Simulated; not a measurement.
## BSiH7O2: geometry relaxation

BSiH7O2, computed with RKS PBE0-D4/def2-SVP.

The input holds or restrains some coordinates. Forces given for the steps count only the free coordinates. Figures and captions count atoms from 1; the log counts them from 0 in places.

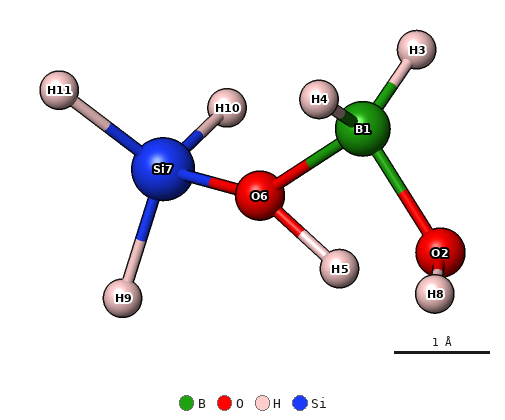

*The input geometry (ball-and-stick view, seen at a tilt; atoms are numbered from 1 in the order of the input).*

Bond lengths as drawn: B–H 1.18 Å, B–O 1.54 to 1.56 Å, H–O 0.96 to 1.15 Å, H–Si 1.46 Å and O–Si 1.62 Å.

### Input
```yaml
crystal:
  periodic: [false, false, false]
  atoms:
    - {symbol: B, position_ang: [0.022200, 0.902600, -0.932600]}
    - {symbol: O, position_ang: [1.517100, 1.166000, -0.676500]}
    - {symbol: H, position_ang: [-0.133700, 0.273900, -1.919200]}
    - {symbol: H, position_ang: [-0.661800, 1.856700, -0.777400]}
    - {symbol: H, position_ang: [1.050500, 0.349800, 0.218500]}
    - {symbol: O, position_ang: [-0.037400, -0.020700, 0.329500]}
    - {symbol: Si, position_ang: [-0.732500, -1.378000, 0.887100]}
    - {symbol: H, position_ang: [1.675500, 2.044900, -0.329700]}
    - {symbol: H, position_ang: [0.043200, -1.624700, 2.103500]}
    - {symbol: H, position_ang: [-0.605300, -2.482700, -0.062700]}
    - {symbol: H, position_ang: [-2.137800, -1.087900, 1.159400]}
basis:
  gaussian: {orbitals: def2-SVP}
hamiltonian: {xc: pbe0, dispersion: d4}
relax: {f_tol: 0.04, max_steps: 150, escape_saddle: false, constraints: [{distance: [0, 5]}, {distance: [1, 4]}, {distance: [0, 1]}, {distance: [4, 5]}]}
```

Launched with:
```bash
dft run in.yaml --threads 4 --pin off --events-out ev --progress --plain --max-ram 9574MiB
```

### Log
```
Functional definition: PBE0
  name "PBE0"
  cite "Adamo & Barone, J. Chem. Phys. 110, 6158 (1999) doi:10.1063/1.478522"
  cite "Perdew, Burke & Ernzerhof, Phys. Rev. Lett. 77, 3865 (1996) doi:10.1103/PhysRevLett.77.3865"
  parent pbe
  parameter a = 0.25
  parameter kappa = 0.804
  parameter beta = 0.06672455060314922
  exchange = (1 - a)*pbe_x(kappa = kappa, mu = beta*pi^2/3) + a*exact_x
  correlation = pbe_c(beta = beta)
1002 factors; integrals over basis functions are off by at most 5.7e-4 eV
mean field evaluation 1: about -12743.4595 eV, gradient 4.9e1 eV
mean field evaluation 2: about -12739.7010 eV, gradient 6.8e1 eV
mean field evaluation 4: about -12747.8606 eV, gradient 2.0e0 eV
mean field evaluation 8: about -12747.9015 eV, gradient 4.6e-2 eV
mean field -12747.90148647 eV, -468.4767387900 hartree, gradient 7.4e-6 eV, S^2 0.000000; 0 other end points of the search recorded, 0 dependent functions left out
the calculation of the forces begins
reference -12747.90151432 eV, -468.4767398133 hartree; 21, 21 occupied and 74, 74 virtual orbitals, 1002 factors
relax step   1: F+E_penalty+E_count = -12748.05050709 eV  Δ(F+E_penalty+E_count) = +0.000e0 eV  max|allowed force component| = 1.096e0 eV/Å  Δτ_max = 0.0000 Å  (25 SCF iters, accepted)
  distance B 0 - O 5 held at 1.564906 Å   reaction = +6.1406e-1 eV/Å
  distance O 1 - H 4 held at 1.298046 Å   reaction = +4.4318e-1 eV/Å
  distance B 0 - O 1 held at 1.539381 Å   reaction = +3.2729e-1 eV/Å
  distance H 4 - O 5 held at 1.154607 Å   reaction = +8.7289e-1 eV/Å
these checks for a lower state are left out or cut short: starts, cluster_reference, orbital_swaps, neighbouring_geometries, increment
1002 factors; integrals over basis functions are off by at most 6.3e-4 eV
mean field evaluation 16: about -12747.9760 eV, gradient 2.9e0 eV
mean field -12748.03045238 eV, -468.4814781995 hartree, gradient 8.8e-6 eV, S^2 0.000000; 0 other end points of the search recorded, 0 dependent functions left out
[... from here on the field's lines of each further geometry are left out, up to the last ...]
relax step   2: F+E_penalty+E_count = -12748.17879061 eV  Δ(F+E_penalty+E_count) = -1.283e-1 eV  max|allowed force component| = 7.595e-1 eV/Å  Δτ_max = 0.0983 Å  (29 SCF iters, accepted)
relax step   3: F+E_penalty+E_count = -12748.20516251 eV  Δ(F+E_penalty+E_count) = -2.637e-2 eV  max|allowed force component| = 2.478e-1 eV/Å  Δτ_max = 0.0469 Å  (29 SCF iters, accepted)
relax step   4: F+E_penalty+E_count = -12748.21062374 eV  Δ(F+E_penalty+E_count) = -5.461e-3 eV  max|allowed force component| = 2.759e-1 eV/Å  Δτ_max = 0.0839 Å  (29 SCF iters, accepted)
relax step   5: F+E_penalty+E_count = -12748.22379123 eV  Δ(F+E_penalty+E_count) = -1.317e-2 eV  max|allowed force component| = 3.538e-1 eV/Å  Δτ_max = 0.1014 Å  (29 SCF iters, accepted)
relax step   6: F+E_penalty+E_count = -12748.23018171 eV  Δ(F+E_penalty+E_count) = -6.390e-3 eV  max|allowed force component| = 1.625e-1 eV/Å  Δτ_max = 0.0945 Å  (28 SCF iters, accepted)
relax step   7: F+E_penalty+E_count = -12748.23630819 eV  Δ(F+E_penalty+E_count) = -6.126e-3 eV  max|allowed force component| = 4.693e-2 eV/Å  Δτ_max = 0.1138 Å  (28 SCF iters, accepted)
relax step   8: F+E_penalty+E_count = -12748.23754080 eV  Δ(F+E_penalty+E_count) = -1.233e-3 eV  max|allowed force component| = 1.433e-1 eV/Å  Δτ_max = 0.1191 Å  (28 SCF iters, accepted)
relax step   9: F+E_penalty+E_count = -12748.23838494 eV  Δ(F+E_penalty+E_count) = -8.441e-4 eV  max|allowed force component| = 8.667e-2 eV/Å  Δτ_max = 0.0164 Å  (30 SCF iters, accepted)
the calculation of the forces begins
reference -12748.08679501 eV, -468.4835487529 hartree; 21, 21 occupied and 74, 74 virtual orbitals, 1002 factors
relax step  10: F+E_penalty+E_count = -12748.23887508 eV  Δ(F+E_penalty+E_count) = -4.901e-4 eV  max|allowed force component| = 4.093e-3 eV/Å  Δτ_max = 0.0172 Å  (30 SCF iters, accepted)
```

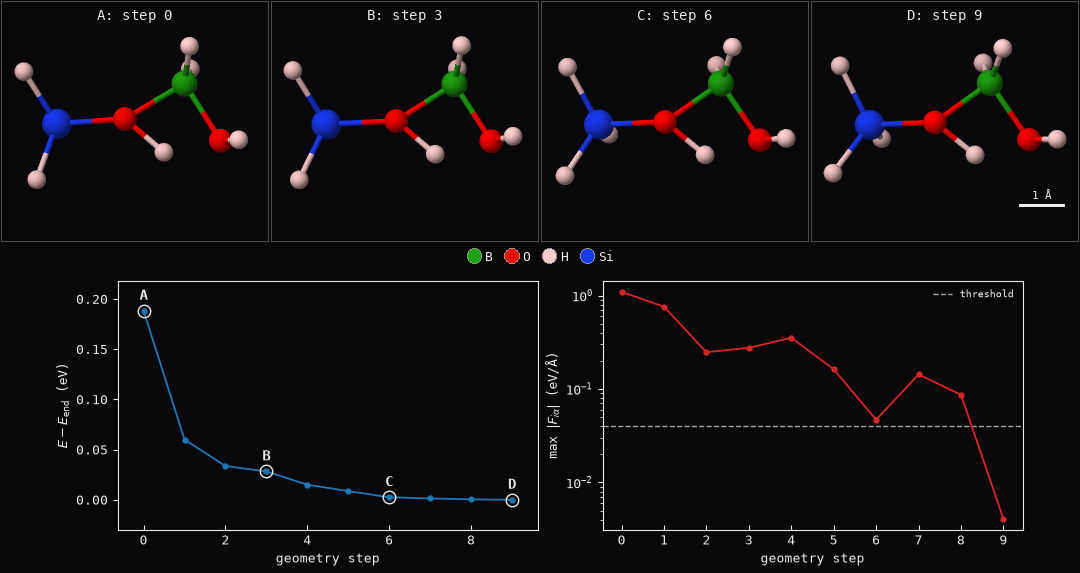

*Frames of the restrained relaxation (ball-and-stick view, seen at a tilt) above the curves, on which the letters mark them (the first geometry is step 0 here and step 1 in the log).*

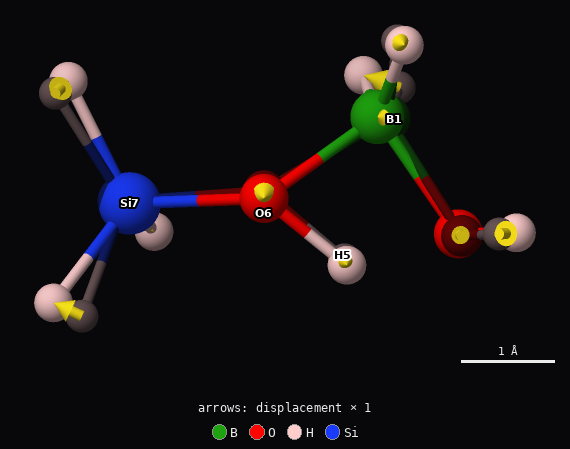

*Start (faint) and end (solid) with the displacements as yellow arrows, at true length (ball-and-stick view, seen at a tilt). The two geometries are laid on each other by the best rigid fit.*

Over 9 geometry steps the energy falls by 0.188 eV. Largest force component: 1.1 eV/Å at the start, 0.0041 eV/Å at the end. The atom that moves furthest after the best rigid fit is H10 (0.43 Å). Largest moves by element: H 0.43 Å, O 0.32 Å, B 0.15 Å, Si 0.07 Å. Among the contacts that change: O6–Si7 1.624 → 1.697 Å, B1–H3 1.180 → 1.217 Å, Si7–H10 1.462 → 1.490 Å, O2–H8 0.958 → 0.963 Å. Among the angles that change: B1–O6–Si7 141.9° → 124.1°, H5–O6–Si7 134.8° → 128.2°, O6–Si7–H9 101.5° → 106.6°. (Atoms are counted from 1 in the order of the input.)

```
  distance B 0 - O 5 held at 1.564906 Å   reaction = -3.5722e-1 eV/Å
  distance O 1 - H 4 held at 1.298046 Å   reaction = -3.8370e-2 eV/Å
  distance B 0 - O 1 held at 1.539381 Å   reaction = +1.4629e-1 eV/Å
  distance H 4 - O 5 held at 1.154607 Å   reaction = +1.2614e-1 eV/Å
1002 factors; integrals over basis functions are off by at most 7.1e-4 eV
mean field -12748.08676699 eV, -468.4835477235 hartree, gradient 8.6e-6 eV, S^2 0.000000; 1 other end points of the search recorded, 0 dependent functions left out
the calculation of the forces begins
reference -12748.08679501 eV, -468.4835487529 hartree; 21, 21 occupied and 74, 74 virtual orbitals, 1002 factors
Total energy: -12748.23890310 eV, -468.4891386221 hartree
Atom 0 at    -0.054350     0.919915    -0.800657 Å, force     0.128017     0.175774    -0.317619 eV/Å
Atom 1 at     1.482093     1.014944    -0.798613 Å, force    -0.136874     0.008790    -0.030679 eV/Å
Atom 2 at    -0.465336     0.170070    -1.667183 Å, force    -0.001610     0.001336     0.000384 eV/Å
Atom 3 at    -0.595263     2.002481    -0.683850 Å, force    -0.001742     0.000757     0.002123 eV/Å
Atom 4 at     1.110374     0.419168     0.293083 Å, force    -0.126965    -0.046650     0.065115 eV/Å
Atom 5 at     0.017335     0.174927     0.573674 Å, force     0.137180    -0.139533     0.282694 eV/Å
Atom 6 at    -0.674826    -1.346511     0.867277 Å, force    -0.000223    -0.000111     0.001301 eV/Å
Atom 7 at     1.775068     1.924244    -0.676375 Å, force     0.002120     0.001059    -0.001642 eV/Å
Atom 8 at    -0.231662    -1.761601     2.226761 Å, force    -0.002705    -0.000131    -0.001615 eV/Å
Atom 9 at    -0.211358    -2.330205    -0.151252 Å, force     0.000337    -0.000852     0.001139 eV/Å
Atom 10 at    -2.152076    -1.187532     0.817034 Å, force     0.002463    -0.000440    -0.001202 eV/Å
Dipole moment:     0.219051    -0.070233     0.359739 e Å
```

### Trajectory as extended XYZ (Å, eV, eV/Å), 10 frames, from step=1 to step=10
```
11
Properties=species:S:1:pos:R:3:forces:R:3 step=1 energy=-12748.05051
B     0.0222    0.9026   -0.9326    0.3486   0.2167  -0.0276
O     1.5171    1.1660   -0.6765   -0.3502  -0.6057   0.0655
H    -0.1337    0.2739   -1.9192   -0.1215  -0.4953  -0.6765
H    -0.6618    1.8567   -0.7774   -0.3998   0.6652   0.1306
H     1.0505    0.3498    0.2185    0.1579   0.0375   0.2373
O    -0.0374   -0.0207    0.3295    1.2456   1.7383  -0.7210
Si   -0.7325   -1.3780    0.8871   -0.3930  -0.9734   0.5363
H     1.6755    2.0449   -0.3297   -0.0289   0.2528   0.1146
H     0.0432   -1.6247    2.1035    0.0791  -0.3748   0.5315
H    -0.6053   -2.4827   -0.0627    0.0179  -0.4687  -0.3435
H    -2.1378   -1.0879    1.1594   -0.5557   0.0076   0.1528
11
Properties=species:S:1:pos:R:3:forces:R:3 step=2 energy=-12748.17879
B     0.0240    0.9173   -0.9458    0.1972   0.1556  -0.2549
O     1.5200    1.1714   -0.6871   -0.1901  -0.2019   0.1081
H    -0.1435    0.2608   -1.9415   -0.0631  -0.1144  -0.1939
H    -0.6592    1.8988   -0.7848   -0.1151   0.1848   0.0357
H     1.0742    0.3775    0.2381    0.0078   0.0360  -0.0104
O    -0.0138    0.0001    0.3216    0.6532   0.7288  -0.0130
Si   -0.7221   -1.3766    0.8950   -0.3701  -0.7595   0.3753
H     1.6761    2.0617   -0.3570   -0.0271   0.0624  -0.0096
H     0.0036   -1.7006    2.1518   -0.0035  -0.0566   0.0572
H    -0.6072   -2.5042   -0.0629    0.0405  -0.0781  -0.1184
H    -2.1521   -1.1063    1.1725   -0.1297   0.0427   0.0240
11
Properties=species:S:1:pos:R:3:forces:R:3 step=3 energy=-12748.20516
B     0.0273    0.9147   -0.9471    0.0953   0.1685  -0.2622
O     1.5229    1.1732   -0.6900   -0.1138  -0.0239   0.0414
H    -0.1554    0.2467   -1.9454   -0.0049   0.0100   0.0100
H    -0.6571    1.9082   -0.7861    0.0000  -0.0010  -0.0158
H     1.0915    0.3923    0.2530   -0.1015   0.0224  -0.0646
O     0.0035    0.0142    0.3325    0.2631   0.0340   0.3419
Si   -0.7253   -1.3846    0.9041   -0.1424  -0.2478   0.0375
H     1.6705    2.0756   -0.3843   -0.0154  -0.0342  -0.0402
H    -0.0180   -1.7390    2.1681   -0.0126   0.0186  -0.0299
H    -0.5972   -2.4999   -0.0795    0.0016   0.0429   0.0028
H    -2.1627   -1.1015    1.1747    0.0306   0.0104  -0.0208
11
Properties=species:S:1:pos:R:3:forces:R:3 step=4 energy=-12748.21062
B     0.0285    0.9087   -0.9167    0.0980  -0.0506  -0.3727
O     1.5325    1.1523   -0.6964   -0.2927   0.0649   0.0256
H    -0.1712    0.2175   -1.8940   -0.0573  -0.0471  -0.0253
H    -0.6508    1.9101   -0.7913    0.0473   0.0383   0.0481
H     1.0991    0.4251    0.2877   -0.0955  -0.0802  -0.0208
O     0.0140    0.0433    0.3870    0.0450  -0.1660   0.3901
Si   -0.7307   -1.3908    0.9007    0.1339   0.1749  -0.0983
H     1.6635    2.0777   -0.4679    0.1406   0.0560   0.0623
H    -0.0374   -1.7703    2.1631   -0.0296  -0.0203  -0.0038
H    -0.5770   -2.4661   -0.1212   -0.0028   0.0313   0.0066
H    -2.1705   -1.1075    1.1488    0.0132  -0.0013  -0.0117
11
Properties=species:S:1:pos:R:3:forces:R:3 step=5 energy=-12748.22379
B     0.0062    0.8990   -0.8898    0.2005  -0.1559  -0.4788
O     1.5187    1.1296   -0.7200   -0.1497  -0.0430   0.0149
H    -0.2457    0.1698   -1.8444    0.0412   0.1220   0.2164
H    -0.6347    1.9140   -0.7715   -0.1366   0.1999   0.0136
H     1.1060    0.4377    0.2978   -0.0920  -0.0517  -0.0368
O     0.0163    0.0871    0.4480    0.0837  -0.1206   0.3091
Si   -0.7155   -1.3720    0.8913    0.0135   0.0150  -0.0375
H     1.6996    2.0523   -0.5127    0.0260   0.0196   0.0023
H    -0.0828   -1.7865    2.1727    0.0048  -0.0012   0.0158
H    -0.4990   -2.4133   -0.1525    0.0063   0.0155  -0.0080
H    -2.1690   -1.1178    1.0810    0.0023   0.0003  -0.0110
11
Properties=species:S:1:pos:R:3:forces:R:3 step=6 energy=-12748.23018
B    -0.0056    0.8917   -0.8650    0.1024   0.0316  -0.3720
O     1.5131    1.1077   -0.7365   -0.1061   0.0561  -0.0046
H    -0.2972    0.1274   -1.7775    0.0709   0.1363   0.1299
H    -0.6342    1.9246   -0.7654   -0.0480   0.0605  -0.0146
H     1.1138    0.4454    0.3060   -0.1056  -0.0461   0.0109
O     0.0222    0.1213    0.4968    0.0668  -0.1747   0.3305
Si   -0.7066   -1.3603    0.8845    0.0339   0.0340  -0.0692
H     1.7216    2.0342   -0.5603   -0.0436  -0.1337  -0.0293
H    -0.1158   -1.8022    2.1792   -0.0075   0.0125  -0.0254
H    -0.4411   -2.3646   -0.1870    0.0045   0.0230   0.0461
H    -2.1701   -1.1253    1.0250    0.0323   0.0007  -0.0023
11
Properties=species:S:1:pos:R:3:forces:R:3 step=7 energy=-12748.23631
B    -0.0307    0.9054   -0.8359    0.1382   0.2297  -0.2927
O     1.4991    1.0603   -0.7638   -0.1341  -0.0270  -0.0418
H    -0.3709    0.1556   -1.7317   -0.0150  -0.0121   0.0142
H    -0.6178    1.9668   -0.7294    0.0094  -0.0291   0.0008
H     1.1095    0.4243    0.2986   -0.1261  -0.0107   0.0357
O     0.0133    0.1469    0.5322    0.1321  -0.1083   0.2697
Si   -0.6921   -1.3534    0.8756   -0.0031  -0.0376   0.0155
H     1.7462    1.9781   -0.6098    0.0137   0.0077   0.0092
H    -0.1626   -1.7769    2.2013   -0.0085  -0.0004  -0.0003
H    -0.3294   -2.3513   -0.1692   -0.0020  -0.0031  -0.0037
H    -2.1646   -1.1559    0.9320   -0.0047  -0.0090  -0.0066
11
Properties=species:S:1:pos:R:3:forces:R:3 step=8 energy=-12748.23754
B    -0.0529    0.9233   -0.8027    0.0527   0.1891  -0.3230
O     1.4841    1.0084   -0.7963   -0.1127   0.1624   0.0041
H    -0.4663    0.1689   -1.6648    0.0101   0.0239  -0.0100
H    -0.5971    2.0085   -0.6885    0.0625  -0.0606  -0.0133
H     1.1033    0.4245    0.2987   -0.1212  -0.0703   0.0619
O     0.0087    0.1810    0.5736    0.1623  -0.1251   0.3000
Si   -0.6726   -1.3449    0.8658   -0.0861  -0.0683   0.0121
H     1.7853    1.9180   -0.6761   -0.0449  -0.1198  -0.0267
H    -0.2233   -1.7587    2.2270   -0.0112   0.0121  -0.0561
H    -0.2128   -2.3297   -0.1585   -0.0004   0.0512   0.0487
H    -2.1563   -1.1995    0.8217    0.0889   0.0055   0.0022
11
Properties=species:S:1:pos:R:3:forces:R:3 step=9 energy=-12748.23839
B    -0.0527    0.9173   -0.8044    0.1247   0.2252  -0.3307
O     1.4835    1.0163   -0.7927   -0.0995   0.0730  -0.0178
H    -0.4568    0.1678   -1.6754    0.0011   0.0013   0.0241
H    -0.5928    2.0024   -0.6941   -0.0060  -0.0309   0.0063
H     1.1060    0.4209    0.2972   -0.1199  -0.0405   0.0655
O     0.0117    0.1755    0.5720    0.1183  -0.1516   0.2712
Si   -0.6785   -1.3470    0.8690    0.0156  -0.0037  -0.0124
H     1.7747    1.9280   -0.6704   -0.0316  -0.0867  -0.0113
H    -0.2177   -1.7661    2.2225   -0.0203   0.0085  -0.0136
H    -0.2193   -2.3273   -0.1570   -0.0223   0.0142   0.0187
H    -2.1580   -1.1878    0.8331    0.0399  -0.0087  -0.0001
11
Properties=species:S:1:pos:R:3:forces:R:3 step=10 energy=-12748.23887
B    -0.0544    0.9199   -0.8007    0.1280   0.1758  -0.3176
O     1.4821    1.0149   -0.7986   -0.1369   0.0088  -0.0307
H    -0.4653    0.1701   -1.6672   -0.0016   0.0013   0.0004
H    -0.5953    2.0025   -0.6838   -0.0017   0.0008   0.0021
H     1.1104    0.4192    0.2931   -0.1270  -0.0466   0.0651
O     0.0173    0.1749    0.5737    0.1372  -0.1395   0.2827
Si   -0.6748   -1.3465    0.8673   -0.0002  -0.0001   0.0013
H     1.7751    1.9242   -0.6764    0.0021   0.0011  -0.0016
H    -0.2317   -1.7616    2.2268   -0.0027  -0.0001  -0.0016
H    -0.2114   -2.3302   -0.1513    0.0003  -0.0009   0.0011
H    -2.1521   -1.1875    0.8170    0.0025  -0.0004  -0.0012
```

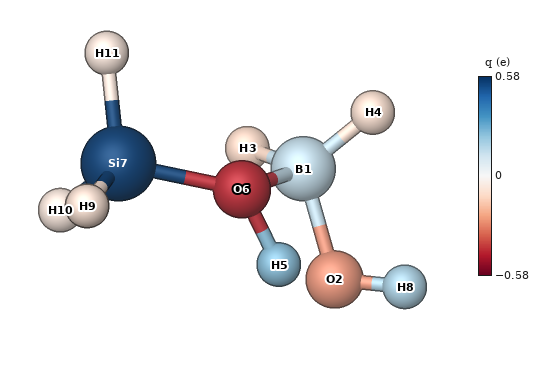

*Mulliken charges, as the colour of each atom (ball-and-stick view, seen at a tilt; atoms are numbered from 1 in the order of the input).*

By element: B +0.15, O −0.44 to −0.28, H −0.12 to +0.25 and Si +0.55 e.

### Summary

- outcome: converged under the restraints of the input
- total energy: −12748.2389 eV
- mean-field energy: −12748.0868 eV
- dispersion energy: −0.1521 eV
- SCF solution under orbital rotations: stable
- largest force (length of the vector) at the end, held atoms and coordinates included: 0.385 eV/Å
- dipole moment: 2.05 D
- hardware: 4 threads of Intel Xeon, 31 GiB of memory available, shared host
- wall time: 9.5 s (CPU time 32 s)
- peak memory: 0.21 GiB
